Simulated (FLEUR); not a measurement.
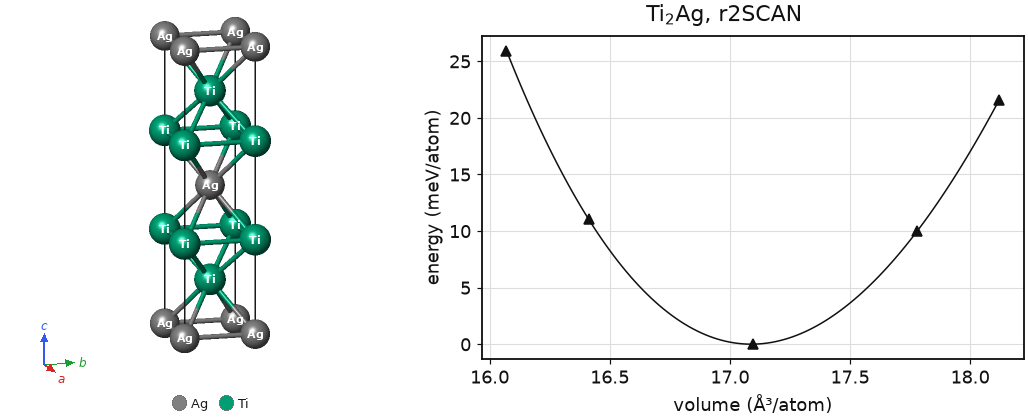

The picture above shows the energy against volume for Ti₂Ag, space group I4/mmm (No. 139). The conventional cell is drawn beside the plot.

Cell as given: a = 6.268 Å, b = 6.268 Å, c = 6.268 Å, α = 152.82°, β = 152.82°, γ = 38.81°; 3 atoms.

How it was computed, with FLEUR MaX-R8.1 (later development tree): all-electron LAPW DFT, no spin polarisation; energies at scaled volumes of the given cell, shape and fractions fixed, counted from the fit's minimum, third-order Birch-Murnaghan fit. Level: r2SCAN.

- k mesh: 13×13×13
- occupations: Fermi–Dirac
- smearing width: 0.05 eV
- potentials: all electron
- program settings: basis FLAPW, kmax 4.14 1/bohr

Question: Give the fitted equation-of-state parameters.

Answer: A third-order Birch–Murnaghan fit gives V0 = 17.09 Å³/atom, B0 = 123 GPa and B′ = 4.2.

Caveats: shape and atomic fractions are frozen while scaling, which makes layered, chain and framework solids too stiff.
